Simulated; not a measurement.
# Single-point calculation of NbNH$_{2}$Cl$_{2}$O

NbNH$_{2}$Cl$_{2}$O, SMILES [NH]=[Nb]([OH])([Cl])[Cl], computed with RKS PBE/def2-SVPD.

Some settings of this run were made unusual or wrong on purpose. The geometry comes from this level: PBE0-D4/def2-TZVP.

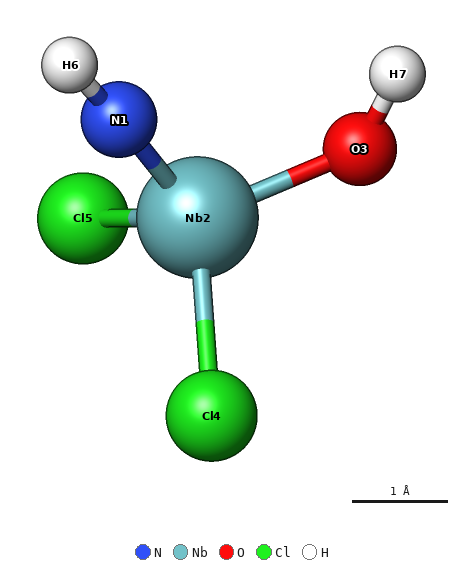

*The input geometry (ball-and-stick view, seen at a tilt; atoms are numbered from 1 in the order of the input). Sticks mark near contacts.*

Bond lengths as drawn: Cl–Nb 2.30 Å, H–N 1.01 Å, H–O 0.96 Å, Nb–O 1.88 Å and N–Nb 1.73 Å.

### The input
```yaml
crystal:
  periodic: [false, false, false]
  atoms:
    - {symbol: N, position_ang: [-1.066729, 0.242434, 0.874417]}
    - {symbol: Nb, position_ang: [0.055020, 0.169747, -0.441049]}
    - {symbol: O, position_ang: [1.460946, -0.961398, 0.076612]}
    - {symbol: Cl, position_ang: [-1.055759, -0.700230, -2.257304]}
    - {symbol: Cl, position_ang: [0.829482, 2.302897, -0.814466]}
    - {symbol: H, position_ang: [-1.748322, 0.314416, 1.615406]}
    - {symbol: H, position_ang: [1.586463, -1.435965, 0.900583]}
basis:
  gaussian: {orbitals: def2-SVPD, final_grid: {core_spheres: 1, valence_spheres: 1, degree: 1}}
hamiltonian: {xc: {name: PBE}}
```

Run on 4 threads of Arm Neoverse V2, 23 GiB of memory available, shared host.

Run as:
```bash
dft run in.yaml --threads 4 --pin off --events-out ev --progress --plain --max-ram 10444MiB
```

### What the program printed
```
Functional definition: PBE
  name "PBE"
  cite "Perdew, Burke & Ernzerhof, Phys. Rev. Lett. 77, 3865 (1996) doi:10.1103/PhysRevLett.77.3865"
  parent pbe
  parameter kappa = 0.804
  parameter beta = 0.06672455060314922
  exchange = pbe_x(kappa = kappa, mu = beta*pi^2/3)
  correlation = pbe_c(beta = beta)
1317 factors; their error is unknown
mean field evaluation 1: about -30130.7419 eV, gradient 9.5e1 eV
mean field evaluation 2: about -29883.9581 eV, gradient 3.0e2 eV
mean field evaluation 4: about -30143.2792 eV, gradient 4.5e1 eV
mean field evaluation 8: about -30148.3167 eV, gradient 9.2e-1 eV
mean field evaluation 16: about -30229.2725 eV, gradient 8.1e-2 eV
mean field evaluation 32: about -30375.5011 eV, gradient 3.8e0 eV
mean field evaluation 64: about -30389.0428 eV, gradient 5.8e-1 eV
mean field evaluation 96: about -30388.5682 eV, gradient 1.2e1 eV
a density is far from that of the atoms, so the factors are made again for it
1720 factors; integrals over basis functions are off by at most 5.9e-4 eV
mean field evaluation 128: about -30380.4826 eV, gradient 2.8e0 eV
mean field -30380.57877496 eV, -1116.4656772838 hartree, gradient 1.1e-5 eV, S^2 0.000000; 0 other end points of the search recorded, 0 dependent functions left out
reference -30380.57884555 eV, -1116.4656798781 hartree; 32, 32 occupied and 115, 115 virtual orbitals, 1720 factors
Total energy: -30380.57884555 eV, -1116.4656798781 hartree
```

### What the run reported

```csv
quantity,value
outcome,converged
total energy,−30380.5788 eV
SCF solution under orbital rotations,stable
wall time,9.5 s (CPU time 33 s)
peak memory,0.31 GiB
```

### Diagnosis

The input was spoiled on purpose: grid. The run converged all the same; its numbers are those of the faulty input and shouldn't be used.
